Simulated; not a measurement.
Pt: elastic-constant calculation (part 1 of 2)

- system: Pt (Fm-3m, 1 atom in the cell)
- method: DFT, r2SCAN, all-electron LAPW, scalar-relativistic; elastic constants from stresses of strained cells, no spin polarisation

The structure derives from an entry of the Crystallography Open Database. Figures and captions count atoms from 1; the log counts them from 0 in places.

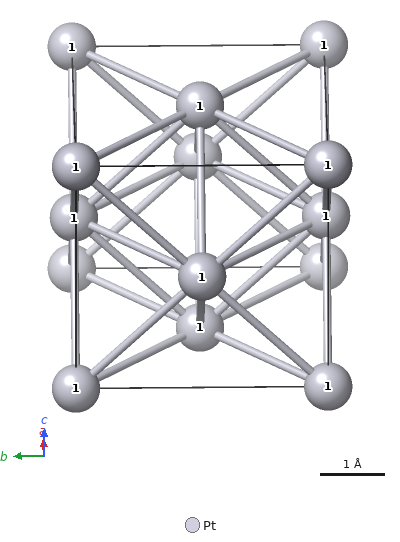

*The structure (ball-and-stick view of the cell 4 times as large as that of the calculation, set on its symmetry axes, seen at an oblique angle; atoms are numbered from 1 in the order of the input). An atom can appear more than once, as a periodic image.*

### Input
```yaml
crystal:
  lattice:
    - [0.0, 1.97086033377, 1.97086033377]
    - [1.97086033377, 0.0, 1.97086033377]
    - [1.97086033377, 1.97086033377, 0.0]
  atoms:
    - { symbol: Pt, position: [0.0, 0.0, 0.0] }
kpoints:
  mp_grid: { grid: [22, 22, 22] }
scf:
  occupations: { method: fermi_dirac, width: 0.1 }
hamiltonian:
  xc: r2scan
  pseudopotentials: { kind: all_electron, lapw: { basis_error: 0.001 } }
elastic:
  mode: relaxed_ion
  stencil: two_point
  amplitude: 0.005
```

Run on 1 thread of Arm Neoverse V2, 24 GiB of memory available, shared host.

Launched with:
```bash
dft run input.yaml --threads 1 --pin off --max-ram 2560MiB --backend cpu --events-out ev --progress --plain --runs-dir out
```

### The program's output
```
LAPW: plane waves up to 8.678 Å⁻¹, error target 1.0e-3 eV per atom; small_component_spin mean_spin; Pt in spheres of 1.352 Å, 42 of its electrons in bands, Dirac shells [] (how accurate: hamiltonian.pseudopotentials.lapw.basis_error, Limitations)
Engine: dft, aarch64-unknown-linux-gnu
Pseudopotentials: kind: all_electron
Pseudopotential: Pt, LAPW, valence charge 42, lapw/all_electron/scalar/gaussian/Pt, Koelling and Harmon's equation, gaussian nucleus
Functional definition: r2SCAN
  parameter k0 = 0.174
  parameter k1 = 0.065
  parameter a1 = 4.9479
  exchange = r2scan_x(k0 = k0, k1 = k1, a1 = a1)
  correlation = r2scan_c
Crystal: 1 atoms, lattice volume = 15.311 Å³
Basis set: ecut = 286.9386110065675 eV, 169 PW (Γ), exchange–correlation at level 3
Bands: 26, of which v1, the nominal top of the filled ones, is band 21 counted from 1 (20 counted from 0)
Symmetry: 48 space group operations
Space group: Fm-3m (ITA 225), of the structure as read, at distance tolerance 2.5e-5 Å
k-points: 328 of 10648
Non-local potential: Pt, projectors of the file, none
Initial density: superposition of atomic densities (chi_scale 0.1, normalization cell)
Initial wavefunctions: plane waves of lowest kinetic energy (no species holds an atomic orbital)
Functional: x = r2scan, c = r2scan; τ floored in thin density (d = 2e-4 eV/Å³)
iter 1 solved again at ethr=1.58e-4 eV; its pass at ethr=1.00e-1 eV (dr2=6.62e-2 eV) is discarded
SCF iter   1: F=—  HF=-501015.316375 eV  |F-HF|=—  |Δ(HF+E_count)|=         —  Δρ=2.81e-2  dr2=6.64e-2  dr2_τ=1.89e0  ethr=1.58e-4  ⟨swp⟩=3.0  Hψ=54313  notcnv=0
preconditioner: auto → LDOS  [metal: Δε(μ)=0.012 eV  Ē_g=16.533 eV  σ=0.100 eV  W_gap=0.03  n_scr=14 (ndim 8)  ℏωp=30.0 eV  f_vac=0.010  D(μ)=1.61/eV (n_scr^D=14)  β→1.0]
iter 2 solved again at ethr=1.12e-5 eV; its pass at ethr=1.58e-4 eV (dr2=4.71e-3 eV) is discarded
SCF iter   2: F=—  HF=-501015.293777 eV  |F-HF|=—  |Δ(HF+E_count)|=   2.26e-2  Δρ=7.21e-3  dr2=4.71e-3  dr2_τ=4.47e0  ethr=1.12e-5  ⟨swp⟩=2.0  Hψ=44884  notcnv=0
preconditioner: auto → Kerker (q_TF=auto, 3.228 Å⁻¹)  [metal: Δε(μ)=0.009 eV  Ē_g=17.005 eV  σ=0.100 eV  W_gap=0.02  n_scr=14 (ndim 8)  ℏωp=30.0 eV  f_vac=0.000  D(μ)=1.66/eV (n_scr^D=14)  β→0.5]
SCF iter   3: F=—  HF=-501015.175018 eV  |F-HF|=—  |Δ(HF+E_count)|=   1.19e-1  Δρ=7.37e-3  dr2=4.73e-3  dr2_τ=1.10e-1  ethr=1.12e-5  ⟨swp⟩=3.0  Hψ=27993  notcnv=0
SCF iter   4: F=—  HF=-501015.179359 eV  |F-HF|=—  |Δ(HF+E_count)|=         —  Δρ=3.77e-3  dr2=1.49e-3  dr2_τ=2.19e-3  ethr=1.12e-5  ⟨swp⟩=3.0  Hψ=25314  notcnv=0
the basis was enlarged: its passes take 2.5 MiB over the memory plan, 1 of 1 planned eigensolver slots
SCF iter   5: F=—  HF=-501015.181747 eV  |F-HF|=—  |Δ(HF+E_count)|=   2.39e-3  Δρ=1.53e-3  dr2=3.29e-4  dr2_τ=4.56e-6  ethr=3.54e-6  ⟨swp⟩=3.0  Hψ=26119  notcnv=0
SCF iter   6: F=—  HF=-501015.182094 eV  |F-HF|=—  |Δ(HF+E_count)|=   3.47e-4  Δρ=3.20e-4  dr2=9.53e-6  dr2_τ=8.60e-6  ethr=7.83e-7  ⟨swp⟩=3.0  Hψ=26274  notcnv=0
SCF iter   7: F=—  HF=-501015.182104 eV  |F-HF|=—  |Δ(HF+E_count)|=   9.26e-6  Δρ=6.85e-5  dr2=3.89e-7  dr2_τ=4.71e-6  ethr=2.27e-8  ⟨swp⟩=3.0  Hψ=25705  notcnv=0
SCF iter   8: F=—  HF=-501015.182104 eV  |F-HF|=—  |Δ(HF+E_count)|=   7.06e-7  Δρ=1.71e-5  dr2=4.17e-8  dr2_τ=9.51e-8  ethr=9.27e-10  ⟨swp⟩=3.0  Hψ=26375  notcnv=0
SCF iter   9: F=—  HF=-501015.182104 eV  |F-HF|=—  |Δ(HF+E_count)|=   2.42e-8  Δρ=5.77e-6  dr2=4.76e-9  dr2_τ=9.93e-9  ethr=9.93e-11  ⟨swp⟩=3.0  Hψ=25754  notcnv=0
SCF iter  10: F=—  HF=-501015.182104 eV  |F-HF|=—  |Δ(HF+E_count)|=   7.57e-9  Δρ=1.33e-6  dr2=1.69e-10  dr2_τ=6.27e-9  ethr=1.13e-11  ⟨swp⟩=3.0  Hψ=25800  notcnv=0
SCF iter  11: F=—  HF=-501015.182104 eV  |F-HF|=—  |Δ(HF+E_count)|=  1.16e-10  Δρ=2.95e-7  dr2=5.98e-12  dr2_τ=2.69e-10  ethr=4.78e-12 (applied; sched 1.00e-12)  ⟨swp⟩=2.0  Hψ=24738  notcnv=0
SCF iter  12: F=—  HF=-501015.182104 eV  |F-HF|=—  |Δ(HF+E_count)|=  4.07e-10  Δρ=1.18e-7  dr2=7.41e-13  dr2_τ=1.13e-10  ethr=4.72e-12 (applied; sched 1.00e-12)  ⟨swp⟩=2.0  Hψ=24736  notcnv=0
SCF iter  13: F=—  HF=-501015.182104 eV  |F-HF|=—  |Δ(HF+E_count)|=  1.75e-10  Δρ=4.50e-8  dr2=1.15e-13  dr2_τ=2.28e-11  ethr=4.72e-12 (applied; sched 1.00e-12)  ⟨swp⟩=2.0  Hψ=24736  notcnv=0
SCF iter  14: F=—  HF=-501015.182104 eV  |F-HF|=—  |Δ(HF+E_count)|=  6.40e-10  Δρ=1.88e-8  dr2=2.01e-14  dr2_τ=7.31e-13  ethr=4.72e-12 (applied; sched 1.00e-12)  ⟨swp⟩=2.0  Hψ=24736  notcnv=0
SCF iter  15: F=-501015.182104 eV  HF=-501015.182104 eV  |F-HF|=6.40e-10  |Δ(HF+E_count)|=  9.31e-10  Δρ=6.72e-9  dr2=1.54e-15  dr2_τ=1.61e-14  ethr=4.72e-12 (applied; sched 1.00e-12)  ⟨swp⟩=2.0  Hψ=24736  notcnv=0
SCF 1 converged in 15 iterations: F = -501015.182104 eV  dr2 = 1.54e-15
Initial density: handed on by an earlier stage of this run
Initial wavefunctions: those handed on with the density
iter 1 solved again at ethr=1.00e-12 eV; its pass at ethr=1.00e-1 eV (dr2=2.00e-12 eV) is discarded
SCF iter   1: F=—  HF=-501015.182104 eV  |F-HF|=—  |Δ(HF+E_count)|=         —  Δρ=4.65e-7  dr2=1.00e-11  dr2_τ=5.73e-12  ethr=4.91e-12 (applied; sched 1.00e-12)  ⟨swp⟩=4.1  Hψ=42571  notcnv=0
preconditioner: auto → Kerker (q_TF=auto, 3.228 Å⁻¹)  [metal: Δε(μ)=0.005 eV  Ē_g=16.808 eV  σ=0.100 eV  W_gap=0.01  n_scr=14 (ndim 8)  ℏωp=30.0 eV  f_vac=0.005  D(μ)=1.62/eV (n_scr^D=14)]
SCF iter   2: F=—  HF=-501015.182104 eV  |F-HF|=—  |Δ(HF+E_count)|=   8.92e-7  Δρ=1.67e-7  dr2=9.02e-13  dr2_τ=4.64e-12  ethr=5.34e-12 (applied; sched 1.00e-12)  ⟨swp⟩=3.3  Hψ=27575  notcnv=0
SCF iter   3: F=—  HF=-501015.182104 eV  |F-HF|=—  |Δ(HF+E_count)|=  6.98e-10  Δρ=1.19e-7  dr2=4.72e-13  dr2_τ=1.84e-13  ethr=4.72e-12 (applied; sched 1.00e-12)  ⟨swp⟩=2.0  Hψ=24736  notcnv=0
SCF iter   4: F=—  HF=-501015.182104 eV  |F-HF|=—  |Δ(HF+E_count)|=  2.91e-10  Δρ=9.13e-8  dr2=2.96e-13  dr2_τ=7.83e-14  ethr=4.72e-12 (applied; sched 1.00e-12)  ⟨swp⟩=2.0  Hψ=24736  notcnv=0
SCF iter   5: F=—  HF=-501015.182104 eV  |F-HF|=—  |Δ(HF+E_count)|=   1.05e-9  Δρ=5.54e-8  dr2=1.23e-13  dr2_τ=6.89e-14  ethr=4.72e-12 (applied; sched 1.00e-12)  ⟨swp⟩=2.0  Hψ=24736  notcnv=0
SCF iter   6: F=-501015.182104 eV  HF=-501015.182104 eV  |F-HF|=2.91e-10  |Δ(HF+E_count)|=  5.82e-11  Δρ=3.29e-8  dr2=4.56e-14  dr2_τ=2.15e-14  ethr=4.72e-12 (applied; sched 1.00e-12)  ⟨swp⟩=2.0  Hψ=24736  notcnv=0
SCF 2 converged in 6 iterations: F = -501015.182104 eV  dr2 = 4.56e-14
Crystal: 1 atoms, lattice volume = 15.234 Å³
Basis set: ecut = 287.89907609556406 eV, 169 PW (Γ), exchange–correlation at level 3
Symmetry: 16 space group operations
k-points: 834 of 10648
Initial wavefunctions: plane waves of lowest kinetic energy (no species holds an atomic orbital; no wavefunctions were taken with the density)
iter 1 solved again at ethr=2.43e-9 eV; its pass at ethr=1.00e-1 eV (dr2=1.02e-6 eV) is discarded
SCF iter   1: F=—  HF=-501015.181657 eV  |F-HF|=—  |Δ(HF+E_count)|=         —  Δρ=8.19e-5  dr2=6.20e-7  dr2_τ=3.65e-5  ethr=2.43e-9  ⟨swp⟩=6.6  Hψ=196386  notcnv=0
preconditioner: auto → Kerker (q_TF=auto, 3.231 Å⁻¹)  [metal: Δε(μ)=0.005 eV  Ē_g=16.872 eV  σ=0.100 eV  W_gap=0.01  n_scr=14 (ndim 8)  ℏωp=30.1 eV  f_vac=0.003  D(μ)=1.61/eV (n_scr^D=14)]
SCF iter   2: F=—  HF=-501015.181665 eV  |F-HF|=—  |Δ(HF+E_count)|=   7.25e-6  Δρ=6.25e-5  dr2=3.97e-7  dr2_τ=1.56e-7  ethr=1.48e-9  ⟨swp⟩=3.0  Hψ=66642  notcnv=0
SCF iter   3: F=—  HF=-501015.181668 eV  |F-HF|=—  |Δ(HF+E_count)|=   3.25e-6  Δρ=3.08e-5  dr2=1.12e-7  dr2_τ=1.77e-5  ethr=9.44e-10  ⟨swp⟩=3.0  Hψ=67248  notcnv=0
SCF iter   4: F=—  HF=-501015.181668 eV  |F-HF|=—  |Δ(HF+E_count)|=   1.76e-7  Δρ=2.08e-5  dr2=5.59e-8  dr2_τ=2.61e-7  ethr=2.68e-10  ⟨swp⟩=2.4  Hψ=63176  notcnv=0
SCF iter   5: F=—  HF=-501015.181668 eV  |F-HF|=—  |Δ(HF+E_count)|=   3.49e-8  Δρ=1.03e-5  dr2=1.39e-8  dr2_τ=1.00e-7  ethr=1.33e-10  ⟨swp⟩=2.0  Hψ=62865  notcnv=0
iter 6 solved again at ethr=1.00e-12 eV; its pass at ethr=3.30e-11 eV (dr2=1.58e-10 eV) is discarded
SCF iter   6: F=—  HF=-501015.181668 eV  |F-HF|=—  |Δ(HF+E_count)|=   1.33e-8  Δρ=1.21e-6  dr2=1.58e-10  dr2_τ=8.71e-10  ethr=3.35e-12 (applied; sched 1.00e-12)  ⟨swp⟩=2.0  Hψ=108274  notcnv=0
SCF iter   7: F=—  HF=-501015.181668 eV  |F-HF|=—  |Δ(HF+E_count)|=  5.82e-10  Δρ=2.28e-7  dr2=4.71e-12  dr2_τ=3.90e-12  ethr=4.72e-12 (applied; sched 1.00e-12)  ⟨swp⟩=2.0  Hψ=62863  notcnv=0
SCF iter   8: F=—  HF=-501015.181668 eV  |F-HF|=—  |Δ(HF+E_count)|=  3.49e-10  Δρ=7.76e-8  dr2=8.48e-13  dr2_τ=9.57e-14  ethr=4.72e-12 (applied; sched 1.00e-12)  ⟨swp⟩=2.0  Hψ=62863  notcnv=0
SCF iter   9: F=—  HF=-501015.181668 eV  |F-HF|=—  |Δ(HF+E_count)|=  5.82e-11  Δρ=2.60e-8  dr2=1.01e-13  dr2_τ=3.27e-15  ethr=4.72e-12 (applied; sched 1.00e-12)  ⟨swp⟩=2.0  Hψ=62863  notcnv=0
SCF iter  10: F=-501015.181668 eV  HF=-501015.181668 eV  |F-HF|=2.91e-10  |Δ(HF+E_count)|=  9.90e-10  Δρ=1.14e-8  dr2=1.29e-14  dr2_τ=3.28e-15  ethr=4.72e-12 (applied; sched 1.00e-12)  ⟨swp⟩=2.0  Hψ=62863  notcnv=0
SCF 3 converged in 10 iterations: F = -501015.181668 eV  dr2 = 1.29e-14
Crystal: 1 atoms, lattice volume = 15.387 Å³
Basis set: ecut = 285.9861165969093 eV, 169 PW (Γ), exchange–correlation at level 3
iter 1 solved again at ethr=3.11e-9 eV; its pass at ethr=1.00e-1 eV (dr2=1.31e-6 eV) is discarded
```

The r2SCAN elastic-constant run behind this needed 12 min (wall time) on one thread of Arm Neoverse V2. The machine was shared, and the program was a development build.
